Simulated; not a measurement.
# V_O (site 1) in Sc2Si2O7 (C2/m), charge +1, part 2 of 2

Aim: the structure, spin and electronic states of V_O (site 1) in Sc2Si2O7 (C2/m) with charge +1. The model is a cell of 88 host atoms with 1 O taken out.

Plane-wave PAW DFT, PBEsol; relaxation and single points of a defect supercell at fixed charge in a uniform background.

So far: Set-up; Relaxation, PBEsol.

## (2) Relaxation, PBEsol (continued)

Level of this step: plane-wave PAW DFT, PBEsol; relaxation of all atoms of a defect supercell at fixed charge in a uniform background.

Step by step:

| step | energy less that of the first step (eV) | largest force component (eV/Å) |
| --- | --- | --- |
| 1 | 0.0000 | 2.3834 |
| 2 | -1.1209 | 1.2967 |
| 3 | -1.4864 | 0.2350 |
| 4 | -1.5214 | 0.1851 |
| 5 | -1.5292 | 0.0414 |
| 6 | -1.5297 | 0.0133 |

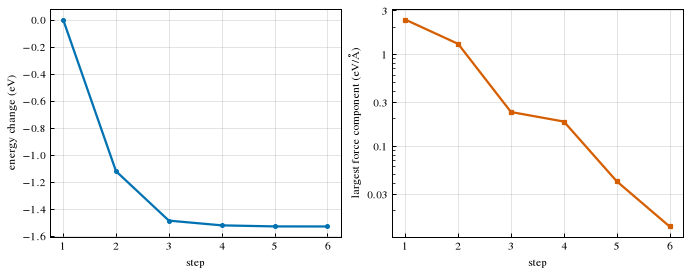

Energy and largest force along the relaxation.

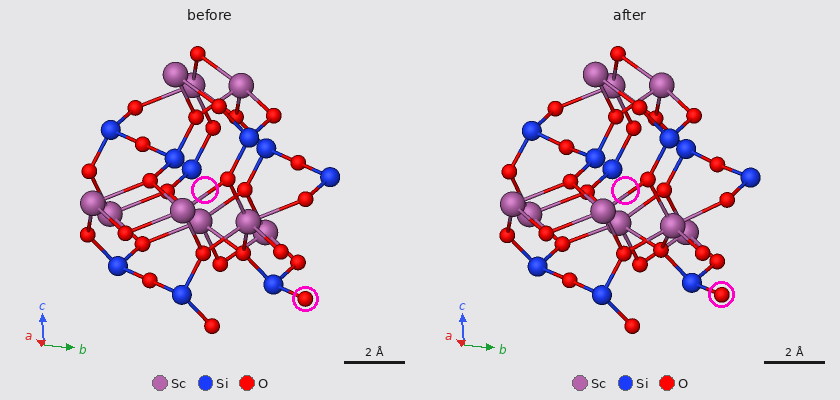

Before and after: the atoms that start within 5 Å of the centre. O53, which moves most, is ringed if it is among them. A ring with no atom in it marks the empty centre.

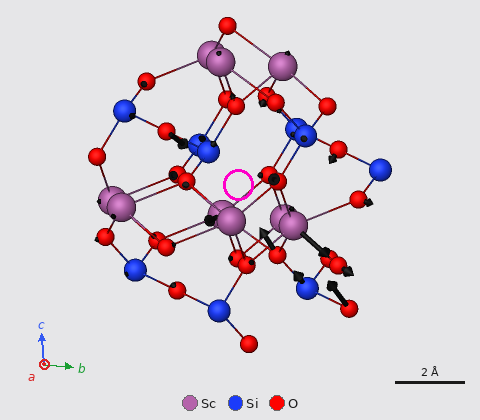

Displacements in the relaxation from the typed sites near the centre, exaggerated, the mean shift taken out; the longest in the cell stands for 0.24 Å. A ring marks the centre wherever it is empty.

The atoms that moved most (Å, from the sites as typed, ahead of the random displacement, the mean shift of all atoms taken out):

| atom | dx | dy | dz | length |
| --- | --- | --- | --- | --- |
| O53 | 0.003 | -0.209 | 0.126 | 0.244 |
| Sc78 | 0.184 | 0.028 | -0.115 | 0.219 |
| O85 | 0.011 | 0.172 | -0.067 | 0.185 |
| O27 | -0.060 | -0.076 | 0.114 | 0.149 |
| Sc35 | -0.122 | 0.069 | -0.043 | 0.147 |
| O86 | -0.100 | 0.099 | 0.007 | 0.141 |
| O20 | -0.047 | 0.024 | -0.104 | 0.117 |
| O9 | 0.024 | -0.102 | -0.035 | 0.110 |

The largest force component ends at 0.0133 eV/Å, within the tolerance of 0.02 eV/Å. The energy fell by 1.53 eV, counted from the randomly displaced start.

The atoms nearest to the centre after the run:

| atom | distance (Å) |
| --- | --- |
| Si80 | 1.662 |
| Sc35 | 2.215 |
| Sc78 | 2.389 |
| O27 | 2.408 |
| O85 | 2.504 |
| O86 | 2.555 |
| O83 | 2.670 |
| O87 | 2.774 |

## (3) Levels and charges at this geometry

This run also reports how far each state near the gap is spread, and the spin density at the nuclei.

File qp1_M1.point/input.yaml:

```yaml
crystal:
  checkpoint: "../qp1_M1.relax.run"
  host: checkpoint
total_charge: 1
basis:
  ecutwfc: 420
  xc_grid: 2
hamiltonian:
  xc: pbesol
kpoints:
  mp_grid: { grid: [1, 1, 1] }
magnetization:
  spin_polarized: true
  initial_magnetization: 1
  spin_locking: { lock_magnetization: hard }
scf:
  occupations: { method: fermi_dirac, width: 0.01 }
  max_iter: 100
output:
  forces: true
  eigenvalues: true
  charged_corrections:
    epsilon: [[3.73, 0.0, 0.05], [0.0, 3.63, 0.0], [0.05, 0.0, 3.43]]
    static_epsilon: [[12.14, 0.0, -0.56], [0.0, 10.01, 0.0], [-0.56, 0.0, 9.26]]
    defect_position: [0.53924, 0.696638, 0.606704]
  eigenstates: { localisation: true }
  populations: true
  efg: {}
  band_densities: [{ bands: [v1, v1] }, { bands: [c1, c1] }]
  write_density: true
  write_potential: true
  volumetric_format: npy
  elf: true
checkpoint:
  read: "../qp1_M1.relax.run"
  write: "../qp1_M1.point.run"
  compress: false
  write_wavefunctions: false
  write_every: 100000
```

On the command line:

```bash
$ dft run input.yaml --threads 4 --pin off --max-ram 6594MiB --backend cpu --events-out ev --progress --plain --runs-dir out
```

Numbers of over 12 decimals in the logs are rounded to 6 here.

Output:

```text
[...]
crystal.checkpoint: the structure is that of <dir>, a `relax` run, at its step 6: its result, under pbesol at a charge of 1 e; 87 atoms read, 0 with a starting moment; crystal.structure_sha256 for this input is
[...]
Crystal: 87 atoms, lattice volume = 1007.894 Å³
Basis set: ecut = 420 eV, 19713 PW (Γ), exchange–correlation on 144×144×128 points (8 copies of the dense FFT grid, shifted against one another)
Bands: 372, of which v1, the nominal top of the filled ones, is band 285 counted from 1 (284 counted from 0)
Symmetry: 1 space group operations
[...]
k-points: 1
[...]
Stability of the state it starts from, as read at its close in the collinear treatment: not read negative (Ritz values of 1 − χ₀K, real part plus size of imaginary part, from 1.1 to 1.5, by its mixing steps under no symmetry); [...]
Starting moments: Σ|m| = 1 μB on 87 of 87 sites; this step starts from the density that it was given
[...]
iter 1 solved again at ethr=1.07e-11 eV; its pass at ethr=3.10e-3 eV (dr2=6.08e-8 eV) is discarded
[...]
SCF iter   2: F=-74719.212664 eV  HF=-74719.212664 eV  |F-HF|=1.13e-8  |Δ(HF+E_count)|=   2.47e-9  Δρ=7.99e-7 (↑7.68e-7 ↓7.99e-7)  dr2=2.68e-8  dr2_m=1.34e-10  M=1.000 μB ∫|m|=1.033 μB  ethr=1.06e-11  ⟨swp⟩=6.5  Hψ=3232  notcnv=0
SCF 1 converged in 2 iterations: F = -74719.212664 eV  dr2 = 2.68e-8
[...]
SCF converged after 2 iterations
Magnetization: 1.0000 μB (285.0000 up, 284.0000 down)
Absolute magnetization: 1.0368 μB (∫|ρ↑−ρ↓|, with the PAW one-centre terms)
[...]
Per-site moments (μB) at R_I (Å): [(1.9700670946703305e-5, 0.854803), (0.000409699, 0.850309), (1.2156663088352098e-5, 0.667624), [... 84 left out ...]
Free energy (F): -74719.212664 eV
[...]
Internal energy: -74719.212664 eV  (E = F + TS)
E sigma→0 (E₀):  -74719.212664 eV
Fermi energy:    8.333270 (↑ 9.039779, ↓ 7.550888) eV
[...]
--- Forces (eV/Å), atoms counted from 1 ---
  atom   1  Sc    -0.00056464     0.00013765     0.00309333
  atom   2  Sc     0.00087648    -0.00059161    -0.00098404
  [... 24 atoms left out ...]
  atom  27  O      0.00241959     0.00056353     0.00171280
  [... 7 atoms left out ...]
  atom  35  Sc     0.00390932    -0.00179688    -0.00415620
  [... 7 atoms left out ...]
  atom  43  O      0.00045766    -0.00245134     0.00105168
  [... 33 atoms left out ...]
  atom  77  O     -0.00179251    -0.00188216    -0.00248791
  atom  78  Sc    -0.00164450    -0.00846909    -0.00043241
  [... 1 atom left out ...]
  atom  80  Si    -0.00102213    -0.01334824     0.00358631
  [... 2 atoms left out ...]
  atom  83  O      0.00348249     0.00221025    -0.00597669
  [... 1 atom left out ...]
  atom  85  O      0.00040787     0.00528447    -0.00199391
  atom  86  O      0.00069250     0.00265598    -0.00091953
  atom  87  O      0.00397162     0.00418905     0.00334222
  max |Σ_I F_I| component: 4.43e-5 eV/Å
--- PAW observables at the nuclei: V_zz in 10²¹ V/m², potentials from the cell's mean, atoms counted from 1 ---
  [... 52 lines on atoms farther from the defect left out ...]
  atom  27  O  V_zz =    +5.512978   η = 0.4302   by run symmetry: allowed
            electrostatic potential = -622.003139 V   contact ρ = 2141.999012 e/Å³   contact ρ_s (e/Å³): all electrons +0.120191, valence +0.125746
  [... 14 lines on atoms farther from the defect left out ...]
  atom  35  Sc V_zz =    +6.180939   η = 0.9165   by run symmetry: allowed
[...]
atom  43  O  V_zz =    +5.560358   η = 0.9294   by run symmetry: allowed
[...]
atom  77  O  V_zz =    +5.321035   η = 0.6584   by run symmetry: allowed
[...]
atom  78  Sc V_zz =    +6.267652   η = 0.4902   by run symmetry: allowed
[...]
atom  80  Si V_zz =    -3.271223   η = 0.8927   by run symmetry: allowed
[...]
atom  83  O  V_zz =    +4.984250   η = 0.0467   by run symmetry: allowed
[...]
atom  85  O  V_zz =    +9.297829   η = 0.3106   by run symmetry: allowed
[...]
atom  86  O  V_zz =    +5.063725   η = 0.5549   by run symmetry: allowed
[...]
atom  87  O  V_zz =    +5.842542   η = 0.9336   by run symmetry: allowed
[...]
F Makov-Payne    = n/a  (the rows are of the electrons' constant alone; dft place-levels tells what screens the charge)
[...]
--- Band table (eV) ---
[...]
--- Löwdin populations: 87 sites ---
  site symbol       q [e]    m [muB]
     0     Sc      9.6953     0.0004
     1     Sc      9.7007     0.0012
  [... 24 atoms left out ...]
    26      O      6.7583     0.0039
  [... 7 atoms left out ...]
    34     Sc      9.7422     0.1055
  [... 7 atoms left out ...]
    42      O      6.7382     0.0001
  [... 33 atoms left out ...]
    76      O      6.7382     0.0010
    77     Sc      9.7290     0.0553
  [... 1 atom left out ...]
    79     Si      2.6848     0.5099
  [... 2 atoms left out ...]
    82      O      6.7402     0.0525
  [... 1 atom left out ...]
    84      O      6.7658     0.0572
    85      O      6.7281     0.0398
    86      O      6.7258     0.0314
  spilling = 0.007965 (of n_electrons = 569.000000)
--- Band densities, each state counted as filled ---
  window                                       electrons  max residual (eV)  cut levels
  bands: [v1, v1]                    1.000000 + 1.000000             7.4e-5           0
  bands: [c1, c1]                    1.000000 + 1.000000             1.4e-5           0
```

Run time: 27 s. Hardware: 4 threads of Arm Neoverse V2, shared host; peak memory 2.1 GiB.

States next to the filling edge at the first k-point, on the run's own zero (eigenstates.tsv). The participation number counts the atoms that a state is spread over, of 87; bands count from 0.

| spin | band | energy (eV) | occupation | participation | largest share on | share |
| --- | --- | --- | --- | --- | --- | --- |
| down | 278 | 5.895 | 1.00 | 15.0 | O10 | 0.15 |
| down | 279 | 5.923 | 1.00 | 26.1 | O9 | 0.10 |
| down | 280 | 5.952 | 1.00 | 37.4 | O50 | 0.05 |
| down | 281 | 5.969 | 1.00 | 18.3 | O44 | 0.11 |
| down | 282 | 5.970 | 1.00 | 25.9 | O64 | 0.10 |
| down | 283 | 6.065 | 1.00 | 30.1 | O65 | 0.07 |
| down | 284 | 9.037 | 0.00 | 5.5 | Si80 | 0.38 |
| down | 285 | 10.470 | 0.00 | 17.5 | Sc35 | 0.16 |
| down | 286 | 10.687 | 0.00 | 7.7 | Sc35 | 0.30 |
| down | 287 | 10.843 | 0.00 | 15.4 | Sc78 | 0.16 |
| down | 288 | 10.943 | 0.00 | 13.4 | Sc35 | 0.21 |
| up | 279 | 5.918 | 1.00 | 24.1 | O9 | 0.11 |
| up | 280 | 5.949 | 1.00 | 37.0 | O50 | 0.05 |
| up | 281 | 5.967 | 1.00 | 17.2 | O66 | 0.12 |
| up | 282 | 5.969 | 1.00 | 28.5 | O42 | 0.08 |
| up | 283 | 6.062 | 1.00 | 29.3 | O65 | 0.07 |
| up | 284 | 7.630 | 1.00 | 4.8 | Si80 | 0.42 |
| up | 285 | 10.450 | 0.00 | 12.7 | Sc35 | 0.23 |
| up | 286 | 10.627 | 0.00 | 8.5 | Sc35 | 0.26 |
| up | 287 | 10.815 | 0.00 | 3.8 | Sc35 | 0.49 |
| up | 288 | 10.840 | 0.00 | 17.4 | Sc78 | 0.14 |
| up | 289 | 10.936 | 0.00 | 14.8 | Sc57 | 0.14 |

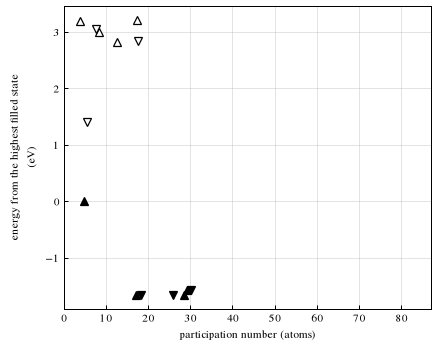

States next to the filling edge at the first k-point: energy against spread. Filled marks are occupied, open marks empty; triangles up and down are the spins.

Under PBEsol at the zone centre alone, the highest filled state is spin up, spread over 5 of 87 atoms, and the lowest empty one, 1.41 eV above it, is spin down, spread over 6 of 87 atoms.

Valence electrons by atom (Löwdin), nearest atoms first, with the excess over far atoms of the same element, which can also hold differences between inequivalent host sites (the log counts sites from 0):

| atom | distance from the centre (Å) | electrons | excess |
| --- | --- | --- | --- |
| Si80 | 1.66 | 2.685 | 0.335 |
| Sc35 | 2.22 | 9.742 | 0.046 |
| Sc78 | 2.39 | 9.729 | 0.033 |
| O27 | 2.41 | 6.758 | 0.008 |
| O85 | 2.50 | 6.766 | 0.015 |
| O86 | 2.55 | 6.728 | -0.023 |
| O83 | 2.67 | 6.740 | -0.010 |
| O87 | 2.77 | 6.726 | -0.025 |

The largest moments in the atoms' spheres: Si80 0.06, O85 0.05, O83 0.04, O86 0.04, O87 0.03, Sc35 0.02 μB.

Isotropic hyperfine couplings from the contact spin densities (Fermi contact term with core polarisation, no dipolar part), the largest:

| atom | isotope | distance from the centre (Å) | contact spin density (e/Å³) | A (MHz) |
| --- | --- | --- | --- | --- |
| Si80 | 29Si | 1.66 | 4.74 | -624.9 |
| O85 | 17O | 2.50 | 0.883 | -79.3 |
| Sc35 | 45Sc | 2.22 | 0.313 | 50.4 |
| O83 | 17O | 2.67 | 0.310 | -27.9 |
| O87 | 17O | 2.77 | 0.307 | -27.6 |
| O86 | 17O | 2.55 | 0.275 | -24.7 |
| Si15 | 29Si | 4.02 | 0.148 | -19.5 |
| Sc68 | 45Sc | 4.78 | 0.0836 | 13.5 |
| Sc78 | 45Sc | 2.39 | 0.0681 | 11.0 |
| O27 | 17O | 2.41 | 0.120 | -10.8 |

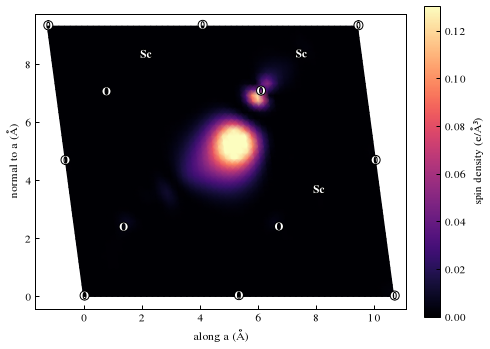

Spin density in the ac plane at fractional y = 0.698, through the centre, with atoms of Sc and O within 0.45 Å of it.

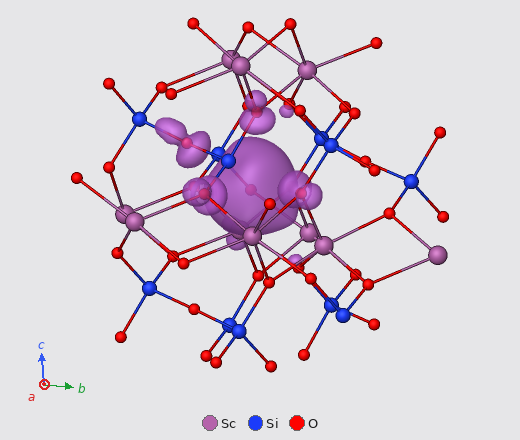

Surface of spin density = 0.018 e/Å³, which holds about 70 % of the integral of its size. Atoms within 5.5 Å of the centre are drawn.

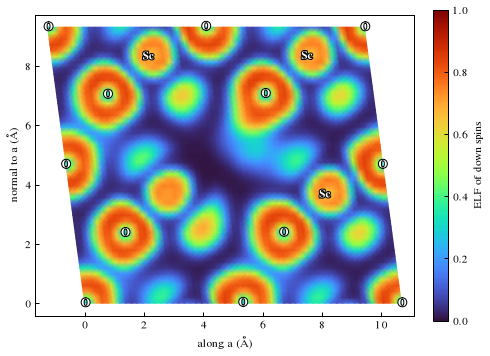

ELF of down spins in the ac plane at fractional y = 0.698, through the centre, with atoms of Sc and O within 0.45 Å of it. It is the smooth field of the valence electrons, not physical close to the nuclei.

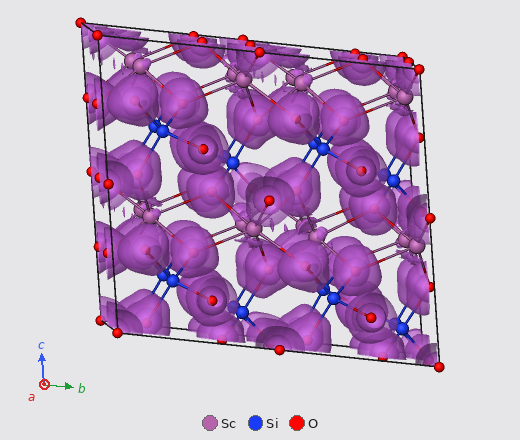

Surface of ELF of down spins = 0.78. Bonds to atoms that aren't drawn are left out.

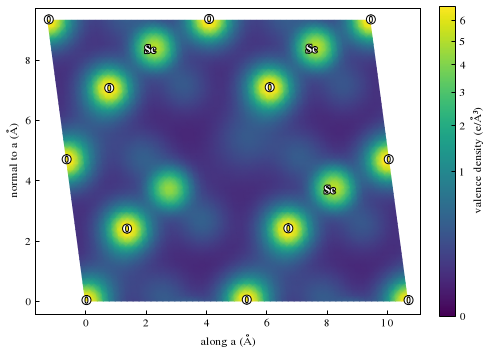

Valence density in the ac plane at fractional y = 0.698, through the centre, with atoms of Sc and O within 0.45 Å of it. It is the smooth field of the valence electrons, not physical close to the nuclei. The colour scale is stretched toward low values.

From the caveats of place-levels on the PBEsol run of this state at the zone centre alone, each cut to its opening words:

- charge +1 (1 μB): how wide its charge is, is not read beside other atoms or cores, and a band state would take no correction
- charge +1 (1 μB): its only k-point is the zone centre, where a defect's energies can be off by tenths of an eV or more
- charge +1 (1 μB): its displacements don't fall off away from the defect: farther atoms stand 0.038 Å off the host's places
- charge +1 (1 μB): flagged: stability check not made

## (4) Results

```
charge                                                                 : +1
total moment                                                           : 1.00 μB, locked in the input
energy gained in the first finished relaxation of this state as set up : 1.53 eV, from the randomly displaced start
largest displacement from the ideal sites                              : 0.24 Å
atoms nearest to the centre                                            : Si 1.66, Sc 2.22, Sc 2.39, O 2.41, O 2.50, O 2.55 Å
highest filled state at the first k-point                              : spin up, spread over 5 of 87 atoms
lowest empty state at the first k-point                                : 1.41 eV above it, spin down, spread over 6 of 87 atoms
largest contact hyperfine coupling                                     : -625 MHz (29Si, Si80)
```

At charge +1 the cell relaxes by 1.53 eV from its start (a figure that depends in part on that start) in its first finished relaxation; after the last one (PBEsol) atoms stand up to 0.24 Å from the ideal sites; at the first k-point the highest filled state is spread over 5 of 87 atoms and the lowest empty one lies 1.41 eV above it. place-levels (PBEsol) holds charge +1 at 1 μB, and puts (+2/+1) at 3.31 eV (no change of the lowest state) and (+1/0) at 2.01 eV (no change of the lowest state) above the valence top, with a gap of 4.42 eV. The energy fell by 1.530 eV from the randomly displaced start; against the sites as typed, O53 ends farthest off, by 0.24 Å, once the mean shift is taken out. What this leaves open: sampling at the zone centre alone can move energies of charged and open-shell states by tenths of an eV or more in cells of this size; PBEsol makes the gap too small and tends to spread out bound carriers.

[Logs are printed without paths, hosts, clocks, repeated set-up lines and the standing remarks that a program may print on its own settings, such as how far it seeks lower states.]

[Hosts, paths, dates, database ids (printed as entryN), source tags and the programs' standing remarks are cut or masked in the printed files.]

[A defect's name tells the site on which it was built; relaxed atoms can leave that site.]

[For some hosts the program warned that the k-mesh of the response run may be too coarse for force constants and the static dielectric constant; such warnings are not shown here.]
